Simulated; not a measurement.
# Angle-resolved view of the (111) face of fcc Pd (6-atom slab), part 3 of 3

How far below the vacuum do the levels of the (111) face of fcc Pd (6-atom slab) lie, and where along the normal do they sit?

DFT, PBE, plane-wave PAW, default files, scalar-relativistic (the session's first sound run).

So far, work function, upper face (eV): step 3 (relaxation) 5.24.

**4. Bands by layer (continued)**

Regions along c: top from 14.4 to 21.8 Å, middle from 9.9 to 14.4 Å.

States with weight above 0.08 nearest the zero at K of the zone, within the window kept, -6.8 to 4.0 eV (levels that the program groups as degenerate share a row):

```
E (eV)  weight, total  weight, top  weight, middle
 -2.22           2.00         0.98            0.03
 -2.19           1.00         0.50            0.00
 -2.19           1.00         0.49            0.01
 -1.49           2.00         0.53            0.93
 -1.42           1.00         0.03            0.94
 -1.24           2.00         0.94            0.11
 -0.44           2.00         0.79            0.42
 -0.35           1.00         0.43            0.15
 -0.22           2.00         0.41            1.18
 -0.17           1.00         0.39            0.21
```

States with weight above 0.08 nearest the zero at Γ of the zone, within the window kept, -6.8 to 4.0 eV (levels that the program groups as degenerate share a row):

```
E (eV)  weight, total  weight, top  weight, middle
 -2.05           1.00         0.38            0.23
 -1.22           2.00         0.20            1.61
 -1.12           2.00         0.78            0.45
 -0.90           2.00         0.85            0.29
 -0.77           1.00         0.32            0.35
 -0.54           2.00         0.58            0.84
 -0.22           2.00         0.96            0.08
 -0.07           2.00         0.66            0.69
  0.79           1.00         0.46            0.08
  1.27           1.00         0.40            0.19
```

States with weight above 0.08 nearest the zero at M of the zone, within the window kept, -6.8 to 4.0 eV (levels that the program groups as degenerate share a row):

```
E (eV)  weight, total  weight, top  weight, middle
 -0.41           1.00         0.47            0.06
 -0.34           1.00         0.34            0.33
 -0.12           1.00         0.28            0.45
  0.02           1.00         0.07            0.87
  0.06           1.00         0.29            0.41
  0.09           1.00         0.30            0.40
  0.14           1.00         0.44            0.13
  0.21           1.00         0.22            0.56
  0.36           1.00         0.50            0.00
  0.37           1.00         0.49            0.02
```

The largest force component on a free atom is 0.022 eV/Å, so the atoms are at rest for these settings too. At the Fermi level the DOS is 14.10 states/eV a cell, and on the broadened curves Pd 4d holds 94 % of the total there.

**5. With spin–orbit coupling**

This step: DFT, PBE, plane-wave PAW, default files, with spin-orbit coupling.

Spin–orbit coupling splits and shifts levels of heavy atoms, so the bands are solved again with spinors.

input.yaml reads:

```yaml
crystal:
  lattice:
    - [2.7527666992, 0.0, 0.0]
    - [1.3763833496, 2.3839658922, 0.0]
    - [0.0, 0.0, 24.2381229898]
  atoms:
    - { symbol: Pd, position: [0.0, 0.0, 0.7362699301] }
    - { symbol: Pd, position: [0.3333333333, 0.3333333333, 0.6410141134] }
    - { symbol: Pd, position: [0.6666666667, 0.6666666667, 0.546365484] }
    - { symbol: Pd, position: [0.0, 0.0, 0.453634516] }
    - { symbol: Pd, position: [0.3333333333, 0.3333333333, 0.3589858866] }
    - { symbol: Pd, position: [0.6666666667, 0.6666666667, 0.2637300699] }
kpoints:
  mp_grid: { grid: [18, 18, 1] }
  band_path:
    path:
      - [0.6666666666667, 0.3333333333333, 0.0]
      - [0.0, 0.0, 0.0]
      - [0.5, 0.0, 0.0]
      - [0.6666666666667, 0.3333333333333, 0.0]
    npoints: 20
scf:
  occupations: { method: fermi_dirac, width: 0.05 }
  n_extra_bands: 16
hamiltonian:
  xc: pbe
  pseudopotentials: { kind: paw_fr }
output:
  forces: true
  write_potential: true
  volumetric_format: []
  fatbands: true
magnetization:
  noncollinear: true
  spin_orbit: true
```

The run is started by

```
dft run input.yaml --threads 2 --pin off --max-ram 6144MiB --backend cpu --events-out ev --progress --plain --runs-dir out
```

Numbers of over 12 decimals in the logs are rounded to 6 here.

Log:

```text
[...]
non-collinear run that drives no moment, with spin-orbit: no starting moment large enough to seed its density (crystal.atoms[].spin), no starting occupations that ask for one, no magnetisation constraint and no magnetic field, so the semilocal B_xc is pinned to zero
Crystal: 6 atoms, lattice volume = 159.063 Å³
Basis set: ecut = 420 eV, 3135 PW (Γ), exchange–correlation on 40×40×360 points (8 copies of the dense FFT grid, shifted against one another)
Bands: 124, of which v1, the nominal top of the filled ones, is band 108 counted from 1 (107 counted from 0)
Symmetry: 12 space group operations + 12 with time reversal
[...]
k-points: 37 of 324
Projection manifold: j_resolved (fully-relativistic pseudo-atomic orbitals)
[...]
SCF iter   1: F=—  HF=-41854.242922 eV  |F-HF|=—  |Δ(HF+E_count)|=         —  Δρ=1.19e-1  dr2=3.11e1  dr2_m=0.00e0 (ungated)  ethr=3.10e-3  |M|=0.00e0 ∫|m|=0.00e0 μB  |m|>n=0.0e0 m-floor=0.0e0 τ_xc=0.0e0  β_m=1.00  ⟨swp⟩=11.3  Hψ=13493  notcnv=0  defer=44
[...]
spin=Noncollinear: LDOS preconditioning applied to the charge; magnetization (m_x, m_y, m_z) channels mix plain (no charge-response kernel on spin).
SCF iter   2: F=—  HF=-41856.752502 eV  |F-HF|=—  |Δ(HF+E_count)|=    2.51e0  Δρ=1.47e-1  dr2=3.17e1  dr2_m=0.00e0 (ungated)  ethr=3.10e-3  |M|=0.00e0 ∫|m|=0.00e0 μB  |m|>n=0.0e0 m-floor=0.0e0 τ_xc=0.0e0  β_m=0.59  ⟨swp⟩=3.8  Hψ=6226  notcnv=0  defer=182
[...]
SCF iter  12: F=-41848.462162 eV  HF=-41848.462163 eV  |F-HF|=5.57e-8  |Δ(HF+E_count)|=   2.97e-7  Δρ=3.00e-6  dr2=6.59e-8  dr2_m=0.00e0 (ungated)  ethr=9.26e-11  |M|=0.00e0 ∫|m|=0.00e0 μB  |m|>n=0.0e0 m-floor=0.0e0 τ_xc=0.0e0  ⟨swp⟩=17.5  Hψ=19524  notcnv=0
SCF 1 converged in 12 iterations: F = -41848.462162 eV  dr2 = 6.59e-8
[...]
SCF converged after 12 iterations
Magnetization: |M| = 0.0000 μB,  M = (+0.0000, +0.0000, +0.0000) μB
Absolute magnetization: 0.0000 μB (∫|m|)
  site 0: m = (+0.0000, +0.0000, +0.0000) μB, |m| = 0.0000 μB  (R = 1.14 Å)
  site 1: m = (+0.0000, +0.0000, +0.0000) μB, |m| = 0.0000 μB  (R = 1.14 Å)
  site 2: m = (+0.0000, +0.0000, +0.0000) μB, |m| = 0.0000 μB  (R = 1.14 Å)
  site 3: m = (+0.0000, +0.0000, +0.0000) μB, |m| = 0.0000 μB  (R = 1.14 Å)
  site 4: m = (+0.0000, +0.0000, +0.0000) μB, |m| = 0.0000 μB  (R = 1.14 Å)
  site 5: m = (+0.0000, +0.0000, +0.0000) μB, |m| = 0.0000 μB  (R = 1.14 Å)
Free energy (F): -41848.462162 eV
[...]
Internal energy: -41848.349653 eV  (E = F + TS)
E sigma→0 (E₀):  -41848.405908 eV
Entropy (-TS):   -0.112509 eV (-18.752 meV/atom)
Fermi energy:    8.697081 eV
[...]
--- Forces (eV/Å), atoms counted from 1 ---
  atom   1  Pd    -0.00000000    -0.00000000     0.01617178
  atom   2  Pd     0.00000000    -0.00000000     0.00693901
  atom   3  Pd     0.00000000    -0.00000000     0.25747180
  atom   4  Pd     0.00000000     0.00000000    -0.25747180
  atom   5  Pd    -0.00000000     0.00000000    -0.00693901
  atom   6  Pd    -0.00000000     0.00000000    -0.01617178
  max |Σ_I F_I| component: 1.04e-17 eV/Å
--- Band table (eV; the first three rows and the last of 37) ---
  k-point 0: bands = [... 104 lower, 7.8934, 7.8934, 8.0555, 8.0555, 8.2568, 8.2568, 8.3884, 8.3884, ... 12 higher]
  k-point 1: bands = [... 104 lower, 7.9189, 7.9189, 8.1329, 8.1329, 8.1747, 8.1747, 8.2764, 8.2764, ... 12 higher]
  k-point 2: bands = [... 104 lower, 7.8064, 7.8064, 7.8967, 7.8967, 8.1581, 8.1581, 8.3436, 8.3436, ... 12 higher]
  k-point 36: bands = [... 104 lower, 8.4778, 8.4778, 8.5237, 8.5237, 14.8612, 14.8612, 14.9009, 14.9009, ... 12 higher]
```

Run time: 6.7 min. Hardware: 2 threads of Arm Neoverse V1, shared host; peak memory 1.5 GiB.

This step gave:

| Quantity | Value |
| --- | --- |
| free energy | -41848.4622 eV |
| energy at zero smearing | -41848.4059 eV |
| smearing term TS | 0.1125 eV |
| Fermi energy | 8.697 eV |
| work function, upper face | 5.251 eV |
| work function, lower face | 5.251 eV |

Electronic bands along the path, in eV, zero at the Fermi level; # counts the bands kept:

```
point    #43    #44    #49    #50    #51    #52   #63   #64
    K  -0.44  -0.44  -0.22  -0.22  -0.22  -0.22  6.63  6.63
    Γ  -1.18  -1.18  -0.83  -0.83  -0.80  -0.80  0.02  0.02
    M   0.03   0.03   0.26   0.26   0.37   0.37  3.78  3.78
    K  -0.44  -0.44  -0.22  -0.22  -0.22  -0.22  6.63  6.63
```

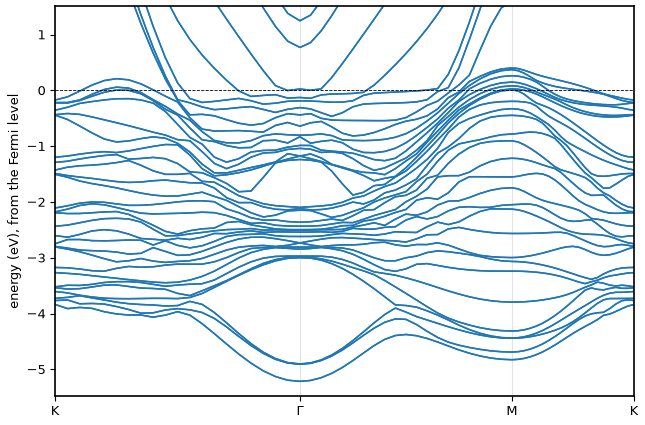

Electronic bands along the path.

Side by side:

```
                      quantity  this run  base run  difference
work function, upper face (eV)    5.2508    5.2628     -0.0120
work function, lower face (eV)    5.2508    5.2628     -0.0120
```

Of the bands kept, 24 cross the Fermi level on this path (spinor bands, one electron each).

**6. A slab without images along the normal**

This step: DFT, PBE, plane-wave PAW, default files, scalar-relativistic.

Cutting the Coulomb interaction along the normal removes the images by another route.

input.yaml reads:

```yaml
crystal:
  lattice:
    - [2.7527666992, 0.0, 0.0]
    - [1.3763833496, 2.3839658922, 0.0]
    - [0.0, 0.0, 24.2381229898]
  atoms:
    - { symbol: Pd, position: [0.0, 0.0, 0.7362699301] }
    - { symbol: Pd, position: [0.3333333333, 0.3333333333, 0.6410141134] }
    - { symbol: Pd, position: [0.6666666667, 0.6666666667, 0.546365484] }
    - { symbol: Pd, position: [0.0, 0.0, 0.453634516] }
    - { symbol: Pd, position: [0.3333333333, 0.3333333333, 0.3589858866] }
    - { symbol: Pd, position: [0.6666666667, 0.6666666667, 0.2637300699] }
  periodic: [true, true, false]
kpoints:
  mp_grid: { grid: [18, 18, 1] }
scf:
  occupations: { method: fermi_dirac, width: 0.05 }
  n_extra_bands: 8
hamiltonian:
  xc: pbe
  pseudopotentials: { kind: paw }
output:
  forces: true
  write_potential: true
  volumetric_format: []
  dos:
    projected: true
    de: 0.05
    e_range: [-30, 12]
    method: { smearing: { sigma: 0.15, scheme: gaussian } }
```

Log:

```text
Warning: crystal.periodic: the lattice vector that does not repeat stood 0.000° off the slab's normal, 24.238 Å along it as the deck builds it. The run solves the slab on a vector along the normal, 46.707 Å long, with every atom where it was (on the deck's vector they left 12.78 Å outside them, and the widest stretch free of ions among them is 2.31 Å). A fractional position that the run reports is one of the run's ce [...]
crystal.periodic: the lattice vector that does not repeat stood 0.000° off the slab's normal, 24.238 Å along it as the deck builds it. The run solves the slab on a vector along the normal, 46.707 Å long, with every atom where it was (on the deck's vector they left 12.78 Å outside them, and the widest stretch free of ions among them is 2.31 Å). A fractional position that the run reports is one of the run's cell, which [...]
[...]
Crystal: 6 atoms, lattice volume = 306.515 Å³
Basis set: ecut = 420 eV, 6007 PW (Γ), exchange–correlation on 40×40×640 points (8 copies of the dense FFT grid, shifted against one another)
Bands: 62, of which v1, the nominal top of the filled ones, is band 54 counted from 1 (53 counted from 0)
Symmetry: 12 space group operations
[...]
k-points: 37 of 324
[...]
SCF iter   1: F=—  HF=-41836.108623 eV  |F-HF|=—  |Δ(HF+E_count)|=         —  Δρ=1.25e-2  dr2=5.88e0  ethr=1.77e-3  ⟨swp⟩=22.1  Hψ=18359  notcnv=0  defer=4
[...]
SCF iter  11: F=-41836.037450 eV  HF=-41836.037450 eV  |F-HF|=1.03e-8  |Δ(HF+E_count)|=   2.70e-8  Δρ=1.98e-6  dr2=1.95e-8  ethr=9.26e-11  ⟨swp⟩=27.4  Hψ=26202  notcnv=0
SCF 1 converged in 11 iterations: F = -41836.037450 eV  dr2 = 1.95e-8
[...]
SCF converged after 11 iterations
Free energy (F): -41836.037450 eV
[...]
Internal energy: -41835.919714 eV  (E = F + TS)
E sigma→0 (E₀):  -41835.978582 eV
Entropy (-TS):   -0.117736 eV (-19.623 meV/atom)
Fermi energy:    -5.262807 eV
[...]
--- Forces (eV/Å), atoms counted from 1 ---
  atom   1  Pd     0.00000000     0.00000000     0.02229571
  atom   2  Pd     0.00000000    -0.00000000    -0.00284094
  atom   3  Pd     0.00000000     0.00000000     0.25515985
  atom   4  Pd     0.00000000    -0.00000000    -0.25515985
  atom   5  Pd     0.00000000     0.00000000     0.00284094
  atom   6  Pd    -0.00000000    -0.00000000    -0.02229571
  max |Σ_I F_I| component: 3.47e-18 eV/Å
--- Band table (eV; the first three rows and the last of 37) ---
  k-point 0: bands = [... 50 lower, -6.1627, -6.1627, -6.0368, -5.8037, -5.8037, -5.4864, -5.4864, -5.3308, ... 4 higher]
  k-point 1: bands = [... 50 lower, -6.3594, -6.1632, -6.0617, -5.8040, -5.7449, -5.6843, -5.4856, -5.3266, ... 4 higher]
  k-point 2: bands = [... 50 lower, -6.3864, -6.2321, -6.1632, -6.0625, -5.8068, -5.6021, -5.4844, -5.3150, ... 4 higher]
  k-point 36: bands = [... 50 lower, -5.6178, -5.4787, -5.4787, -5.4305, 0.9214, 0.9628, 0.9628, 1.3796, ... 4 higher]
  the weakly bound empty levels are not read free of the cell's end (no_gap_told)
```

It took 31 s on 2 threads; peak memory 0.81 GiB.

This step gave:

```
free energy                                    : -41836.0375 eV
energy at zero smearing                        : -41835.9786 eV
smearing term TS                               : 0.1177 eV
Fermi energy                                   : -5.263 eV
share of occupied states in no projected shell : 0.063 of the occupied states in the window
work function, upper face                      : 5.263 eV
work function, lower face                      : 5.263 eV
```

The planar mean, electrostatic potential oscillates, so the rows of the table below give means over windows of 2.26 Å about each position, cut where the curve ends. Its maxima inside the range that stand out by 2 % of the span (Å: eV): 7.6: 1.29, 9.8: 0.946, 12.1: 0.704, 14.4: 0.971, 16.6: 1.27. Its minima: 6.4: -18.5, 8.8: -18.5, 10.9: -18.5, 13.3: -18.6, 15.5: -18.4, 17.8: -18.4.

From the Fermi level. Table of planar mean, electrostatic potential by z; means over each step:

```
z (Å)  planar mean, electrostatic potential (eV)
 1.13                                       5.26
 3.39                                       5.21
 5.65                                      -5.38
 7.91                                      -8.01
10.17                                      -8.20
12.43                                      -8.64
14.69                                      -8.19
16.95                                      -7.91
19.21                                      0.591
21.47                                       5.25
23.73                                       5.26
25.99                                       5.26
28.25                                       5.26
30.51                                       5.26
32.77                                       5.26
35.03                                       5.26
37.29                                       5.26
39.55                                       5.26
41.81                                       5.26
44.07                                       5.26
46.33                                       5.26
```

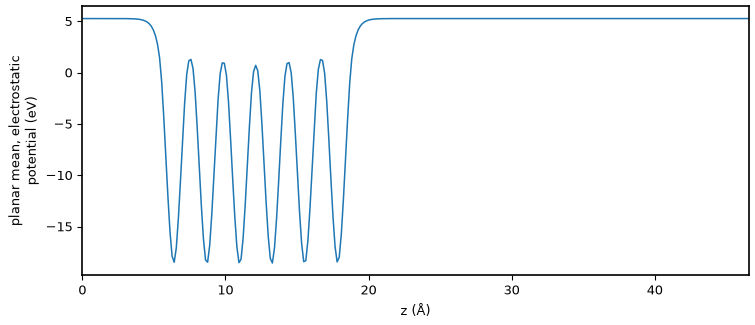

Planar mean, electrostatic potential against z.

The two runs compared:

```
                               quantity  this run  base run  difference
DOS at the Fermi level (states/eV/cell)    14.098    14.098     -1.0e-4
```

The work function move by 0.00 eV at most against the base run, and the converged energy is the same to the last digits.

**7. Summary of results**

```
work function                                                                 : 5.26 eV
states held at the top                                                        : -0.22 eV at Γ (48 % on each face); 0.36 eV at M (50 % on each face); 0.37 eV at M (49 % on each face); -1.24 eV at K (47 % on each face)
Pd 4d centre of the filled part above −10 eV, from the plotted curve, layer 1 : -2.07 eV
Pd 4d centre of the filled part above −10 eV, from the plotted curve, layer 3 : -2.58 eV
Pd 4d centre of the filled part above −10 eV, from the plotted curve, middle  : -2.58 eV
```

What this shows: The Fermi level of the (111) face of fcc Pd (6-atom slab) lies 5.26 eV below the vacuum. 8 levels of weight over 0.3 between −3.0 and 3.0 eV at the labelled points keep to the outer layers (over 36 % in the top region, under 6 % in the middle), as surface states do (in so thin a slab a quantum-well level with a node in the middle can look the same); of these the nearest to the zero is at -0.22 eV (Γ). With spin-orbit coupling on, the work function stays within 0.02 eV. With Coulomb interaction cut along the normal, the work function stays within 0.02 eV. Small or evenly spaced maxima in the DOS and spectra can be ripples of the k-mesh or the slab's few quantum-well levels. The slab's own atoms span 11.5 Å, so bulk bands appear as a few quantum-well levels, and states of the two faces can mix.

[Logs are printed without paths, hosts, clocks, repeated set-up lines and the standing remarks that a program may print on its own settings, such as how far it seeks lower states.]

[Hosts, paths, dates, database ids (printed as entryN), source tags and the programs' standing remarks are cut or masked in the printed files.]

[Maps of the electrostatic potential energy from the program leave out the sawtooth potential of an applied field or a dipole correction, so their vacuum need not be flat; work functions include it.]
